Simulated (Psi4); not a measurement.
# HF/STO-3G run of H2CO (formaldehyde)

What is the vertical ionisation energy of H2CO (formaldehyde) at HF/STO-3G? 

Program for the calculation: Psi4 1.11.

**The experiment to reproduce.**

From NIST CCCBDB, for the gas: vertical ionisation energy 10.88 eV.

How close the calculation comes is told below.

## Step 1: Starting point

H2CO has 4 atoms, charge 0, and is taken as a singlet. As SMILES, `C=O`. Geometry: relaxed at PBE0-D4/def2-TZVP.

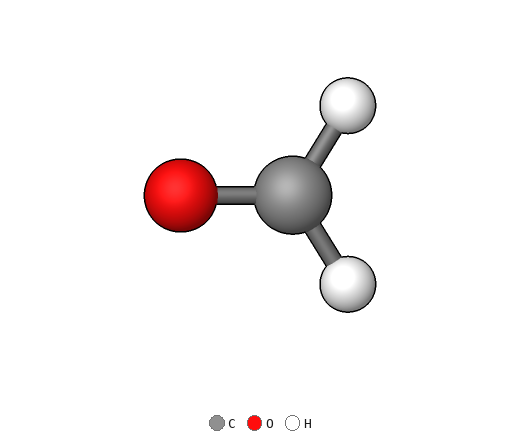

The structure, seen from a chosen angle (carbon grey, oxygen red, hydrogen white).

## Step 2: Energy and gradient at HF/STO-3G

job.json reads:

```json
{
  "schema_name": "qcschema_input",
  "schema_version": 1,
  "molecule": {
    "schema_name": "qcschema_molecule",
    "schema_version": 2,
    "symbols": ["C", "O", "H", "H"],
    "geometry": [-0.00529123, -0.0041574, -0.0062361, 1.30769048, 1.0287669, 1.51423754, -1.02952279, 1.05767971, -1.4938285, -0.27268748, -2.08228922, -0.01417295],
    "molecular_charge": 0,
    "molecular_multiplicity": 1,
    "fix_symmetry": "c1",
    "fix_com": true,
    "fix_orientation": true
  },
  "driver": "gradient",
  "model": {
    "method": "hf",
    "basis": "STO-3G"
  },
  "keywords": {
    "puream": true,
    "e_convergence": 1e-09,
    "d_convergence": 1e-08,
    "scf_type": "pk"
  }
}
```

Launch:

```console
$ psi4 --qcschema job.json -n 1 --memory 1600MB
```

stdout:

```text
Psi4 1.11 release

gradient() will perform analytic gradient computation.

   => Loading Basis Set <=

    Name: STO-3G
    Role: ORBITAL
    Keyword: BASIS

         ---------------------------------------------------------
                                   SCF
                              RHF Reference
                        1 Threads,   1525 MiB Core
         ---------------------------------------------------------

  ==> Geometry <==

    Molecular point group: c1
    Full point group: C1

    Geometry (in Bohr), charge = 0, multiplicity = 1:

       Center              X                  Y                   Z               Mass
    ------------   -----------------  -----------------  -----------------  -----------------
         C           -0.005291230000    -0.004157400000    -0.006236100000    12.000000000000
         O            1.307690480000     1.028766900000     1.514237540000    15.994914619570
         H           -1.029522790000     1.057679710000    -1.493828500000     1.007825032230
         H           -0.272687480000    -2.082289220000    -0.014172950000     1.007825032230

  Running in c1 symmetry.

  Rotational constants: A =      9.46510  B =      0.72107  C =      0.67003 [cm^-1]
  Rotational constants: A = 283756.54130  B =  21617.28385  C =  20087.00550 [MHz]
  Nuclear repulsion =   31.458073210444926

  Charge       = 0
  Multiplicity = 1
  Electrons    = 16
  Nalpha       = 8
  Nbeta        = 8

  ==> Algorithm <==

  SCF Algorithm Type is PK.
  DIIS enabled.
  MOM disabled.
  Fractional occupation disabled.
  Guess Type is SAD.
  Energy threshold   = 1.00e-09
  Density threshold  = 1.00e-08
  Integral threshold = 1.00e-12

  ==> Primary Basis <==

  Basis Set: STO-3G
    Blend: STO-3G
    Number of shells: 8
    Number of basis functions: 12
    Number of Cartesian functions: 12
    Spherical Harmonics?: true
    Max angular momentum: 1

  ==> Integral Setup <==

  Using in-core PK algorithm.
   Calculation information:
      Number of atoms:                   4
      Number of AO shells:               8
      Number of primitives:             24
      Number of atomic orbitals:        12
      Number of basis functions:        12

      Integral cutoff                 1.00e-12
      Number of threads:                 1

  Performing in-core PK
  Using 6162 doubles for integral storage.
  We computed 666 shell quartets total.
  Whereas there are 666 unique shell quartets.

  ==> DiskJK: Disk-Based J/K Matrices <==

    J tasked:                  Yes
    K tasked:                  Yes
    wK tasked:                  No
    Memory [MiB]:             1144
    Schwarz Cutoff:          1E-12

  Minimum eigenvalue in the overlap matrix is 2.3073799782E-01.
  Reciprocal condition number of the overlap matrix is 1.1324140757E-01.
    Using symmetric orthogonalization.

  ==> Pre-Iterations <==

  SCF Guess: Superposition of Atomic Densities via on-the-fly atomic UHF (no occupation information).

   -------------------------
    Irrep   Nso     Nmo
   -------------------------
     A         12      12
   -------------------------
    Total      12      12
   -------------------------

  ==> Iterations <==

                        Total Energy        Delta E     RMS |[F,P]|

   @RHF iter SAD:  -110.99639435246351   -1.10996e+02   0.00000e+00
   @RHF iter   1:  -112.23988867825085   -1.24349e+00   3.33124e-02 DIIS/ADIIS
   @RHF iter   2:  -112.31147743261400   -7.15888e-02   2.38270e-02 DIIS/ADIIS
   @RHF iter   3:  -112.35191215594489   -4.04347e-02   2.28806e-03 DIIS/ADIIS
   @RHF iter   4:  -112.35307496218473   -1.16281e-03   6.96449e-04 DIIS/ADIIS
   @RHF iter   5:  -112.35317048484242   -9.55227e-05   1.98024e-04 DIIS/ADIIS
   @RHF iter   6:  -112.35317758291544   -7.09807e-06   1.97964e-05 DIIS
   @RHF iter   7:  -112.35317764135566   -5.84402e-08   1.83792e-06 DIIS
   @RHF iter   8:  -112.35317764167399   -3.18337e-10   2.04204e-07 DIIS
   @RHF iter   9:  -112.35317764167823   -4.23483e-12   1.47280e-08 DIIS
   @RHF iter  10:  -112.35317764167830   -7.10543e-14   1.68199e-09 DIIS
  Energy and wave function converged.

  ==> Post-Iterations <==

    Orbital Energies [Eh]
    ---------------------

    Doubly Occupied:

       1A    -20.315928     2A    -11.129501     3A     -1.352339
       4A     -0.802214     5A     -0.639329     6A     -0.549419
       7A     -0.454944     8A     -0.352143

    Virtual:

       9A      0.290512    10A      0.618615    11A      0.735599
      12A      0.943172

    Final Occupation by Irrep:
              A
    DOCC [     8 ]
    NA   [     8 ]
    NB   [     8 ]

  @RHF Final Energy:  -112.35317764167830

   => Energetics <=

    Nuclear Repulsion Energy =             31.4580732104449261
    One-Electron Energy =                -216.4308715340194453
    Two-Electron Energy =                  72.6196206818962224
    Total Energy =                       -112.3531776416783003

Computation Completed

Properties will be evaluated at   0.000000,   0.000000,   0.000000 [a0]

Properties computed using the SCF density matrix

 Multipole Moments:

 ------------------------------------------------------------------------------------
     Multipole            Electronic (a.u.)      Nuclear  (a.u.)        Total (a.u.)
 ------------------------------------------------------------------------------------

 L = 1.  Multiply by 2.5417464519 to convert [e a0] to [Debye]
 Dipole X            :         -9.4716644            9.1275662           -0.3440982
 Dipole Y            :         -7.4512497            7.1805813           -0.2706684
 Dipole Z            :        -10.9669505           10.5684823           -0.3984682
 Magnitude           :                                                    0.5919813

 ------------------------------------------------------------------------------------

	total time  =          0 seconds =       0.00 minutes

         ------------------------------------------------------------
                                   SCF GRAD
         ------------------------------------------------------------

  ==> Geometry <==

    Molecular point group: c1
    Full point group: C1

    Geometry (in Bohr), charge = 0, multiplicity = 1:

       Center              X                  Y                   Z               Mass
    ------------   -----------------  -----------------  -----------------  -----------------
         C           -0.005291230000    -0.004157400000    -0.006236100000    12.000000000000
         O            1.307690480000     1.028766900000     1.514237540000    15.994914619570
         H           -1.029522790000     1.057679710000    -1.493828500000     1.007825032230
         H           -0.272687480000    -2.082289220000    -0.014172950000     1.007825032230

  Nuclear repulsion =   31.458073210444926

  ==> Basis Set <==

  Basis Set: STO-3G
    Blend: STO-3G
    Number of shells: 8
    Number of basis functions: 12
    Number of Cartesian functions: 12
    Spherical Harmonics?: true
    Max angular momentum: 1

  ==> DirectJKGrad: Integral-Direct SCF Gradients <==

    Gradient:                    1
    J tasked:                  Yes
    K tasked:                  Yes
    wK tasked:                  No
    Integrals threads:           1
    Schwarz Cutoff:          1E-12

  -Total Gradient:
     Atom            X                  Y                   Z
    ------   -----------------  -----------------  -----------------
       1        0.027833576306     0.021967607637     0.032207501893
       2       -0.029024359293    -0.022839131028    -0.033605793532
       3       -0.000789767186     0.006228582299    -0.002016355962
       4        0.001980550174    -0.005357058909     0.003414647601

	total time  =          0 seconds =       0.00 minutes

    Psi4 run time: 0:00:00.43
```

The result, in JSON:

```text
{
 "driver": "gradient",
 "model": {
  "method": "hf",
  "basis": "STO-3G"
 },
 "success": true,
 "return_result": [0.027833576305704794, 0.021967607637447373, 0.032207501893190604, -0.02902435929349989, -0.022839131027680426, -0.033605793531627626, -0.0007897671856192945, 0.006228582299052765, -0.002016355962395411, 0.0019805501736575026, -0.005357058909097101, 0.003414647600849095],
 "properties": {
  "calcinfo_nbasis": 12,
  "calcinfo_nmo": 12,
  "calcinfo_nalpha": 8,
  "calcinfo_nbeta": 8,
  "calcinfo_natom": 4,
  "nuclear_repulsion_energy": 31.458073210444926,
  "return_energy": -112.3531776416783,
  "return_gradient": [0.027833576305704794, 0.021967607637447373, 0.032207501893190604, -0.02902435929349989, -0.022839131027680426, -0.033605793531627626, -0.0007897671856192945, 0.006228582299052765, -0.002016355962395411, 0.0019805501736575026, -0.005357058909097101, 0.003414647600849095],
  "scf_one_electron_energy": -216.43087153401945,
  "scf_two_electron_energy": 72.61962068189622,
  "scf_dipole_moment": [-0.34409817966729506, -0.2706683911932055, -0.3984682379742406],
  "scf_total_energy": -112.3531776416783,
  "scf_total_gradient": [0.027833576305704794, 0.021967607637447373, 0.032207501893190604, -0.02902435929349989, -0.022839131027680426, -0.033605793531627626, -0.0007897671856192945, 0.006228582299052765, -0.002016355962395411, 0.0019805501736575026, -0.005357058909097101, 0.003414647600849095],
  "scf_iterations": 10
 }
}
```

Wall time 1.3 s (1 thread of AMD EPYC 9B14 (Zen 4), shared host); peak memory 0.18 GiB.

## Step 3: The doublet cation: the energy at UHF/STO-3G

ch2o_ase.py reads:

```python
import numpy as np
from ase.calculators.psi4 import Psi4
from ase import Atoms

atoms = Atoms(['C', 'O', 'H', 'H'], positions=[
    [-0.002800, -0.002200, -0.003300],
    [0.692000, 0.544400, 0.801300],
    [-0.544800, 0.559700, -0.790500],
    [-0.144300, -1.101900, -0.007500],
])
calc = Psi4(atoms=atoms, method='scf', basis='STO-3G', memory='1600MB', num_threads=1, charge=1, multiplicity=2, label='psi4-calc', reference='uhf')
calc.psi4.set_options({'puream': True, 'e_convergence': 1e-09, 'd_convergence': 1e-08, 'scf_type': 'pk', 'maxiter': 100})
atoms.calc = calc

print(f'energy: {atoms.get_potential_energy():.6f} eV')
```

Launch:

```console
$ python ch2o_ase.py
```

psi4-calc.dat:

```text
=> Loading Basis Set <=

    Name: STO-3G
    Role: ORBITAL
    Keyword: BASIS

         ---------------------------------------------------------
                                   SCF
                              UHF Reference
                        1 Threads,   1525 MiB Core
         ---------------------------------------------------------

  ==> Geometry <==

    Molecular point group: c1
    Full point group: C1

    Geometry (in Angstrom), charge = 1, multiplicity = 2:

       Center              X                  Y                   Z               Mass
    ------------   -----------------  -----------------  -----------------  -----------------
         C           -0.347358284588    -0.273264169304    -0.402255528995    12.000000000000
         O            0.347441715412     0.273335830696     0.402344471005    15.994914619570
         H           -0.889358284588     0.288635830696    -1.189455528995     1.007825032230
         H           -0.488858284588    -1.372964169304    -0.406455528995     1.007825032230

  Running in c1 symmetry.

  Rotational constants: A =      9.46510  B =      1.31352  C =      1.15345 [cm^-1]
  Rotational constants: A = 283756.54365  B =  39378.42483  C =  34579.62404 [MHz]
  Nuclear repulsion =   31.458073186441517

  Charge       = 1
  Multiplicity = 2
  Electrons    = 15
  Nalpha       = 8
  Nbeta        = 7

  ==> Algorithm <==

  SCF Algorithm Type is PK.
  DIIS enabled.
  MOM disabled.
  Fractional occupation disabled.
  Guess Type is SAD.
  Energy threshold   = 1.00e-09
  Density threshold  = 1.00e-08
  Integral threshold = 1.00e-12

  ==> Primary Basis <==

  Basis Set: STO-3G
    Blend: STO-3G
    Number of shells: 8
    Number of basis functions: 12
    Number of Cartesian functions: 12
    Spherical Harmonics?: true
    Max angular momentum: 1

  ==> Integral Setup <==

  Using in-core PK algorithm.
   Calculation information:
      Number of atoms:                   4
      Number of AO shells:               8
      Number of primitives:             24
      Number of atomic orbitals:        12
      Number of basis functions:        12

      Integral cutoff                 1.00e-12
      Number of threads:                 1

  Performing in-core PK
  Using 6162 doubles for integral storage.
  We computed 666 shell quartets total.
  Whereas there are 666 unique shell quartets.

  ==> DiskJK: Disk-Based J/K Matrices <==

    J tasked:                  Yes
    K tasked:                  Yes
    wK tasked:                  No
    Memory [MiB]:             1144
    Schwarz Cutoff:          1E-12

  Minimum eigenvalue in the overlap matrix is 2.3073799838E-01.
  Reciprocal condition number of the overlap matrix is 1.1324140792E-01.
    Using symmetric orthogonalization.

  ==> Pre-Iterations <==

  SCF Guess: Superposition of Atomic Densities via on-the-fly atomic UHF (no occupation information).

   -------------------------
    Irrep   Nso     Nmo
   -------------------------
     A         12      12
   -------------------------
    Total      12      12
   -------------------------

  ==> Iterations <==

                        Total Energy        Delta E     RMS |[F,P]|

   @UHF iter SAD:  -110.99639434870660   -1.10996e+02   0.00000e+00
   @UHF iter   1:  -111.97234822090833   -9.75954e-01   2.95474e-02 DIIS/ADIIS
   @UHF iter   2:  -112.04253275424934   -7.01845e-02   1.86803e-02 DIIS/ADIIS
   @UHF iter   3:  -112.07131608801564   -2.87833e-02   4.81364e-03 DIIS/ADIIS
   @UHF iter   4:  -112.07759928102897   -6.28319e-03   2.15053e-03 DIIS/ADIIS
   @UHF iter   5:  -112.07968503593739   -2.08575e-03   9.96445e-04 DIIS/ADIIS
   @UHF iter   6:  -112.08020471716334   -5.19681e-04   7.69758e-04 DIIS/ADIIS
   @UHF iter   7:  -112.08079776905001   -5.93052e-04   5.00772e-04 DIIS/ADIIS
   @UHF iter   8:  -112.08104658614023   -2.48817e-04   3.01617e-04 DIIS/ADIIS
   @UHF iter   9:  -112.08110166835343   -5.50822e-05   1.33191e-04 DIIS/ADIIS
   @UHF iter  10:  -112.08110875205728   -7.08370e-06   4.03955e-05 DIIS
   @UHF iter  11:  -112.08110891752199   -1.65465e-07   1.83830e-05 DIIS
   @UHF iter  12:  -112.08110905090757   -1.33386e-07   2.25032e-06 DIIS
   @UHF iter  13:  -112.08110905156231   -6.54737e-10   5.60700e-07 DIIS
   @UHF iter  14:  -112.08110905168482   -1.22512e-10   3.26454e-08 DIIS
   @UHF iter  15:  -112.08110905168502   -1.98952e-13   5.56754e-09 DIIS
  Energy and wave function converged.

  ==> Post-Iterations <==

   @Spin Contamination Metric:   9.293744559E-02
   @S^2 Expected:                7.500000000E-01
   @S^2 Observed:                8.429374456E-01
   @S   Expected:                5.000000000E-01
   @S   Observed:                5.000000000E-01

    Orbital Energies [Eh]
    ---------------------

    Alpha Occupied:

       1A    -20.977994     2A    -11.595425     3A     -1.915825
       4A     -1.212368     5A     -1.136100     6A     -1.032698
       7A     -1.004516     8A     -0.864007

    Alpha Virtual:

       9A     -0.140981    10A      0.243458    11A      0.323256
      12A      0.443753

    Beta Occupied:

       1A    -20.943133     2A    -11.607725     3A     -1.771674
       4A     -1.183147     5A     -0.984047     6A     -0.983663
       7A     -0.898475

    Beta Virtual:

       8A     -0.193837     9A     -0.153290    10A      0.259550
      11A      0.366876    12A      0.471066

    Final Occupation by Irrep:
              A
    DOCC [     7 ]
    SOCC [     1 ]
    NA   [     8 ]
    NB   [     7 ]

  @UHF Final Energy:  -112.08110905168502

   => Energetics <=

    Nuclear Repulsion Energy =             31.4580731864415171
    One-Electron Energy =                -208.9675687268225488
    Two-Electron Energy =                  65.4283864886960203
    Total Energy =                       -112.0811090516850186

  UHF NO Occupations:
  HONO-2 :    6  A 1.9967204
  HONO-1 :    7  A 1.9588147
  HONO-0 :    8  A 1.0000000
  LUNO+0 :    9  A 0.0411853
  LUNO+1 :   10  A 0.0032796
  LUNO+2 :   11  A 0.0014801
  LUNO+3 :   12  A 0.0013793

Computation Completed

Properties will be evaluated at   0.000000,   0.000000,   0.000000 [a0]

Properties computed using the SCF density matrix

 Multipole Moments:

 ------------------------------------------------------------------------------------
     Multipole            Electronic (a.u.)      Nuclear  (a.u.)        Total (a.u.)
 ------------------------------------------------------------------------------------

 L = 1.  Multiply by 2.5417464519 to convert [e a0] to [Debye]
 Dipole X            :          0.6374318           -1.2903665           -0.6529348
 Dipole Y            :          0.5014960           -1.0152113           -0.5137153
 Dipole Z            :          0.7381027           -1.4941846           -0.7560820
 Magnitude           :                                                    1.1233375

 ------------------------------------------------------------------------------------

	total time  =          0 seconds =       0.00 minutes
```

Standard output:

```text
energy: -3049.882324 eV
```

Run time: 1.4 s. Hardware: 1 thread of AMD EPYC 9B14 (Zen 4), shared host; peak memory 0.19 GiB.

## Step 4: Results

Level: HF/STO-3G.

```
                                          quantity          value
                        singlet H2CO: total energy  -112.35318 Eh
                       singlet H2CO: dipole moment         1.50 D
                         singlet H2CO: HOMO energy       -9.58 eV
                         singlet H2CO: LUMO energy        7.91 eV
                       singlet H2CO: HOMO–LUMO gap       17.49 eV
            singlet H2CO: largest force on an atom     2.568 eV/Å
                      doublet cation: total energy  -112.08111 Eh
doublet cation: HOMO energy (highest over α and β)      -23.51 eV
 doublet cation: LUMO energy (lowest over α and β)       -5.27 eV
                              doublet cation: ⟨S²⟩          0.843
vertical ionisation energy (to the doublet cation)       7.403 eV
```

**Reading.** The vertical ionisation energy comes to 7.40 eV (171 kcal/mol). The largest force (singlet H2CO) is 2.57 eV/Å: the shape isn't a stationary point for this species at this level. −ε(HOMO) before ionisation, 9.58 eV, is 2.18 eV above this ionisation energy. The measured vertical value is 10.88 eV (NIST CCCBDB): this level is 3.48 eV (32 %) too low. In a minimal basis such a difference can be off by several eV, whatever the method.
